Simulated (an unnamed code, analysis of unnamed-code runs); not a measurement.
# C_N in AlN (P6_3mc): charge-transition levels and formation energies

Charge states of C_N in AlN (P6_3mc), set against the band edges. Model: a cell of 192 host atoms with 1 N taken out and 1 C put in.

Calculated with the unnamed code; place-levels on LDA runs: charge-transition levels and formation energies with image-charge correction and potential alignment at the atomic sites.

**1. The starting structure**

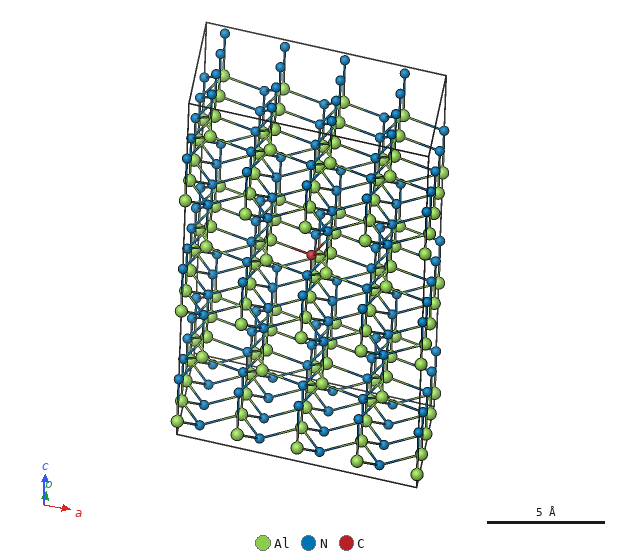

The starting structure, seen slightly off an axis (aluminium green, nitrogen blue, carbon red). Some periodic images of atoms are drawn too.

The cell holds 192 atoms: 96 Al, 95 N and 1 C. Its edges and angles: a = 12.355 Å, b = 12.355 Å, c = 14.830 Å, α = 90.0°, β = 90.0°, γ = 120.0°. It derives from AlN (space group P6_3mc). Nearest the centre at fractional (0.333, 0.167, 0.460): C55 at 0.00 Å, Al5 at 1.88 Å, Al65 at 1.88 Å, Al53 at 1.88 Å, Al50 at 1.89 Å, N8 at 3.05 Å, N68 at 3.05 Å, N64 at 3.05 Å.

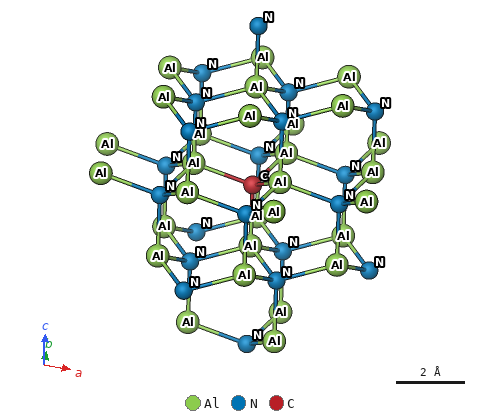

The atoms within 5 Å of the centre.

Known beforehand: the electronic dielectric constant, (4.50, 4.50, 4.73), and the static one, (8.21, 8.21, 9.77), from a response run on this crystal (DFPT, PBEsol) at that run's own cell.

The cell's shortest repeat is 12.4 Å.

**2. Charge states**

Levels follow from differences of total energies between charge states, each relaxed by itself.

Each atom starts 0.05 Å or so off its site in a random direction: a symmetric start keeps its symmetry, and would miss off-centre moves and Jahn–Teller distortions. Forces are taken at the zone centre alone. The cell holds 1 electron more than the neutral one, with a uniform background that keeps it neutral on the whole.

The sampling was tested on the host first: at the k-points planned (1x1x1 Gamma-centred) its energy lies 0.008 eV an atom from the dense-mesh value, under the bound of 0.02 eV set for this test; that bounds the host's error, not the defect's.

One state's input; the others differ in charge, spin, start and seed, and in occupations where the table says so.

Input file qm1.relax_smeared/input.yaml:

```yaml
crystal:
  lattice:
    - [3.08877114, 0.0, 0.0]
    - [-1.54438557, 2.67495427, 0.0]
    - [0.0, 0.0, 4.94327145]
  atoms:
    - { symbol: Al, position: [0.66666667, 0.33333333, 0.49700755] }
    - { symbol: Al, position: [0.33333333, 0.66666667, 0.99700755] }
    - { symbol: "N", position: [0.33333333, 0.66666667, 0.37899245] }
    - { symbol: "N", position: [0.66666667, 0.33333333, 0.87899245] }
  supercell: [4, 4, 3]
  defects: [{ substitution: { at: 54, symbol: C } }]
total_charge: -1
basis:
  ecutwfc: 420
  xc_grid: 2
hamiltonian:
  xc: lda
kpoints:
  mp_grid: { grid: [1, 1, 1] }
scf:
  occupations: { method: fermi_dirac, width: 0.01 }
  max_iter: 60
output:
  forces: true
  charged_corrections: { epsilon: [4.5, 4.5, 4.73], static_epsilon: [8.21, 8.21, 9.77] }
relax:
  f_tol: 0.01
  max_steps: 80
  random_displacement: { amplitude: 0.05, seed: 8 }
checkpoint:
  write: "../qm1.relax_smeared.run"
  compress: false
  write_wavefunctions: true
  write_every: 100000
```

The run is started by

```sh
> dft run input.yaml --threads 4 --pin off --max-ram 14131MiB --backend cpu --events-out ev --progress --plain --runs-dir out
```

The run of this state that the levels use, under LDA:

Input file qm1.point/input.yaml:

```yaml
crystal:
  checkpoint: "../qm1.relax_smeared.run"
  host: checkpoint
total_charge: -1
basis:
  ecutwfc: 420
  xc_grid: 2
hamiltonian:
  xc: lda
kpoints:
  mp_grid: { grid: [1, 1, 1] }
scf:
  occupations: { method: fermi_dirac, width: 0.01 }
  max_iter: 60
output:
  forces: true
  eigenvalues: true
  charged_corrections:
    epsilon: [4.5, 4.5, 4.73]
    static_epsilon: [8.21, 8.21, 9.77]
    defect_position: [0.333333, 0.166667, 0.459664]
  eigenstates: { localisation: true }
  populations: true
  band_densities: [{ bands: [v1, v1] }, { bands: [c1, c1] }]
  write_density: true
  write_potential: true
  volumetric_format: npy
checkpoint:
  write: "../qm1.point.run"
  compress: false
  write_wavefunctions: false
  write_every: 100000
```

Relaxations under LDA at the zone centre alone; times on 4 threads of Arm Neoverse V2, shared host:

| charge | moment (μB) | occupations | outcome | steps | largest displacement against the far atoms (Å) | time |
| --- | --- | --- | --- | --- | --- | --- |
| 0 | 1 | fermi-dirac | converged | 9 | 0.08 | 8.3 min |
| −1 | 0 | fermi-dirac | converged | 5 | 0.08 | 2.1 min |

Single points under LDA at the zone centre alone; times on 4 threads of Arm Neoverse V2, shared host:

| charge | moment (μB) | occupations | outcome | time |
| --- | --- | --- | --- | --- |
| 0 | 1 | fermi-dirac | converged | 2.3 min |
| −1 | 0 | fermi-dirac | converged | 54 s |

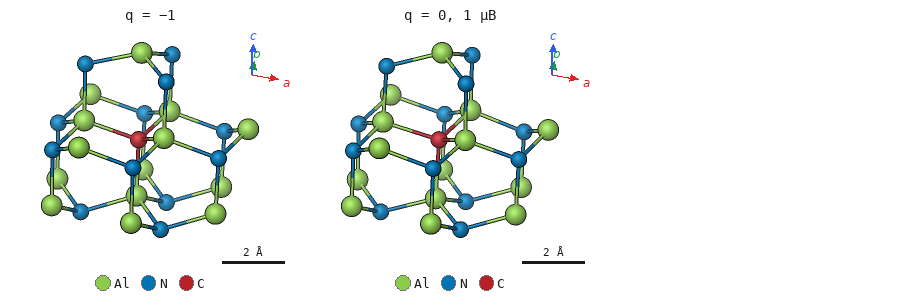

The structures near the centre after relaxation with LDA, by charge.

Distances (Å) from C55 to the nearest atoms after relaxation with LDA:

| charge | moment (μB) | 1. | 2. | 3. | 4. | 5. | 6. |
| --- | --- | --- | --- | --- | --- | --- | --- |
| −1 | 0 | Al 1.87 | Al 1.87 | Al 1.87 | Al 1.90 | Al 2.94 | N 3.07 |
| 0 | 1 | Al 1.91 | Al 1.93 | Al 1.93 | Al 1.98 | Al 2.97 | N 3.01 |

**3. place-levels, LDA**

A charged cell interacts with its images and the background, and its potential has another zero than the host's. place-levels removes the first by a point-charge model, screened by the static dielectric constant since the ions have relaxed around the charge, and the second by comparing potentials at atoms far from the defect.

The host is a run of the defect-free crystal in the same cutoffs, grids and k-points, so that basis and sampling errors cancel in part in the differences. Its band edges come from a run of the primitive cell that searches the zone for them. The host is run in a cell of 48 atoms on a matching mesh. Chemical potentials are energies per atom of N (N2 molecule) and C (diamond), run with the same functional and cutoff. Carbon is taken as diamond, which semilocal functionals can put about 0.1 eV an atom over graphite.

Input file levels.point.yaml:

```yaml
host:
  run: host.point.run
  levels_from: { run: edges.point.run }
states: [q0_M1.point.run, qm1.point.run]
geometry_from:
  q0_M1.point.run: q0_M1.relax_smeared.run
  qm1.point.run: qm1.relax_smeared.run
  host.point.run: host.relax.run
chemical_potentials:
  "N":
    energy: -373.57575
    dataset: "<sha256 of the dataset>"
  C:
    energy: -242.992617
    dataset: <sha256 of the dataset>
epsilon: [4.5, 4.5, 4.73]
static_epsilon: [8.21, 8.21, 9.77]
vertical:
  - { from: qm1.point.run, to: qm1.point_neutral.run }
```

The run is started by

```sh
> dft place-levels levels.point.yaml -- --threads 4 --pin off --max-ram 14131MiB
```

Numbers of over 12 decimals in the logs are rounded to 6 here.

Output:

```text
[... repeated set-up lines and file paths are left out, and long positions are rounded to six places ...]
(0/-1) 0.919 eV above the valence edge, 3.494 eV under the conduction edge
formation energy of charge 0: +5.594 eV with the Fermi level at the valence edge
formation energy of charge -1: +6.513 eV with the Fermi level at the valence edge
vertical -1 to 0: no energy, since no alignment is typed
  the change from vertical[0].from (qm1.point.run) to vertical[0].to (qm1.point_neutral.run): by its potential at epsilon [4.5, 4.5, 4.73] it stands at 0.337 0.163 0.469, with an rms radius of about 3.5 Å (1.5 1.5 2.7 Å across the planes of the cell's [...]
  edges by lda of host.levels_from (edges.point.run), its mesh sampled to repeats of 29.66 Å (the valence edge -0.013 eV and the conduction edge -0.007 eV from those of the host's own run), gap 4.412 eV; the host is sampled to repeats of 12.36 Å
  the defect's cells are sampled to repeats of 12.36 Å, like sampling
  charge 0: +0.000 eV for its dipole among its images, +0.000 omitted
  charge -1: -85280.4828 eV with its correction of +0.190 eV, at epsilon [8.21, 8.21, 9.77], aligned at sites: -0.0029 eV, mean over 100 atomic sites at or beyond 6.18 Å from the defect at [0.3333, 0.1667, 0.4597], with -0.002544 for the charge's moments and [...]
  of states[0] (q0_M1.point.run): its only k-point is the zone centre, where a defect's energies can be off by tenths of an eV or more: see "From the zone centre to a mesh" in the quickstart; [...]
  of states[1] (qm1.point.run): it parts from the run at its places by a charge that spreads by about 2.7 Å along one vector (2.6 Å or more is wide), by its potential at epsilon [4.5, 4.5, 4.73], taken for that of held ions (one typed too small widens it), [...]
  of vertical[0].from (qm1.point.run): its only k-point is the zone centre, where a defect's energies can be off by tenths of an eV or more: see "From the zone centre to a mesh" in the quickstart; [...]
  vertical[0].to (qm1.point_neutral.run): levels filled in part (TS 0.012 eV): its energy is of no whole electron's
  of vertical[0].to (qm1.point_neutral.run): its only k-point is the zone centre, where a defect's energies can be off by tenths of an eV or more: see "From the zone centre to a mesh" in the quickstart
```

Wall time 0.41 s (4 threads of Arm Neoverse V2, shared host).

Levels between the charges placed, in eV above the valence top:

|  | gap (eV) | (0/−1) |
| --- | --- | --- |
| LDA | 4.41 | 0.92 |

Corrections by state:

| charge | moment (μB) | image terms and alignment (eV) | band filling (eV) | ε used | over the lowest of its charge, as the program ranks them, band filling apart (eV) |
| --- | --- | --- | --- | --- | --- |
| 0 | 1.0 | 0.000 | - | - | 0.000 |
| −1 | 0.0 | 0.190 | - | principal values (8.21, 8.21, 9.77) | 0.000 |

The charged structures listed were also run neutral, and place-levels reads from each pair, by the potential or the spins, how wide the charge is by which they differ; that can be the carrier of either run.

| charge | rms radius (Å) | spread where it is widest against the cell (Å) | wide from (Å) | reading |
| --- | --- | --- | --- | --- |
| −1 | 3.5 | 2.69 | 2.57 | wide |

The neutral runs of these pairs need not share the spin of the lowest neutral state, and very wide values only mean spread over the cell.

From the program's caveats on the states, each cut to its opening words:

- charge 0 (1 μB), −1: its only k-point is the zone centre, where a defect's energies can be off by tenths of an eV or more
- charge 0 (1 μB): it set out from the moments of a save, which an earlier run chose
- charge −1: it parts from the run at its places by a charge that spreads by about 2.7 Å along one vector (2.6 Å or more is wide), by its potential at epsilon [4.5, 4.5, [...]

The host's formation energy from the elements is -1.691 eV per atom; it sets how far the chemical potentials can move.

Limit set by the element alone; other compounds of these elements are not counted. Chemical potentials from the elements' reference states: Al 0.00 eV, N -3.38 eV, C 0.00 eV. Formation energy by charge state (Al-rich; gap 4.41 eV):

| charge | at valence top (eV) | at conduction bottom (eV) | correction included (eV) |
| --- | --- | --- | --- |
| 0 | 2.21 | 2.21 | 0.00 |
| −1 | 3.13 | -1.28 | 0.19 |

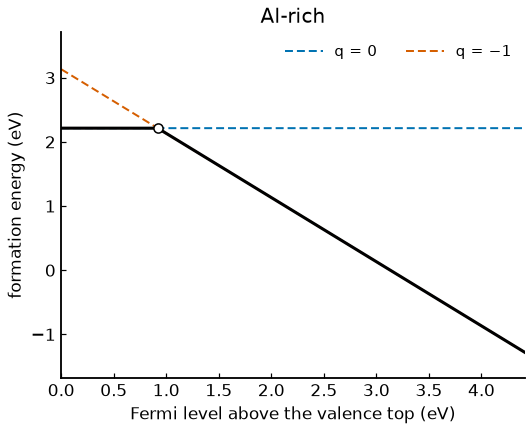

Formation energy against Fermi level; the thick line follows the lowest charge state and circles mark the transition levels.

Limit set by the element alone; other compounds of these elements are not counted. Chemical potentials from the elements' reference states: N 0.00 eV, Al -3.38 eV, C 0.00 eV. Formation energies (N-rich), with the Fermi level at the valence top and at the conduction bottom (gap 4.41 eV):

| charge | at valence top (eV) | at conduction bottom (eV) | correction included (eV) |
| --- | --- | --- | --- |
| 0 | 5.59 | 5.59 | 0.00 |
| −1 | 6.51 | 2.10 | 0.19 |

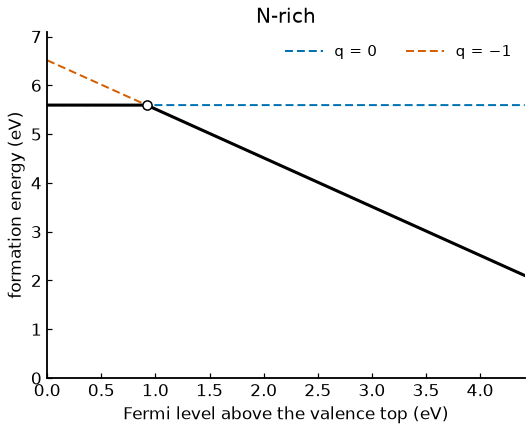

Formation energy against Fermi level; the thick line follows the lowest charge state and circles mark the transition levels.

**4. What came out**

| Item | Value |
| --- | --- |
| gap of the host | 4.41 eV (LDA) |
| level (0/minus 1) | 0.92 eV above the valence top |
| lowest of the charges placed, just above the valence top (0.02 eV) | 0 |
| lowest of the charges placed, just below the conduction bottom (0.02 eV) | −1 |
| lowest formation energy at mid-gap of the charges run, Al-rich | 0.93 eV |
| lowest formation energy at mid-gap of the charges run, N-rich | 4.31 eV |

In words: Of the charges placed (−1 and 0), the lowest changes at 0.92 eV (0/−1) above the valence top, in a gap of 4.41 eV. Charges above 0 and below −1 were not placed, so these runs say nothing of levels that involve them. States placed: 0 at 1 μB; −1 at 0 μB. Other spin states or structures, where not listed, weren't placed. C is taken at its element; compounds, which aren't counted here, bound the chemical potentials and would shift these formation energies. Keep in mind: sampling at the zone centre alone can move energies of charged and open-shell states by tenths of an eV or more in cells of this size; LDA makes the gap too small and tends to spread out bound carriers; where a gas molecule sets a chemical potential or the host's formation energy, its binding is uncorrected.

[Logs are printed without paths, hosts, clocks, repeated set-up lines and the standing remarks that a program may print on its own settings, such as how far it seeks lower states.]

[Hosts, paths, dates, database ids (printed as entryN), source tags and the programs' standing remarks are cut or masked in the printed files.]

[Where a table of states has a column of steps, it counts the stored structures, which are thinned; the runs took as many ionic steps or more.]

[A defect's name tells the site on which it was built; relaxed atoms can leave that site.]

[For some hosts the program warned that the k-mesh of the response run may be too coarse for force constants and the static dielectric constant; such warnings are not shown here.]
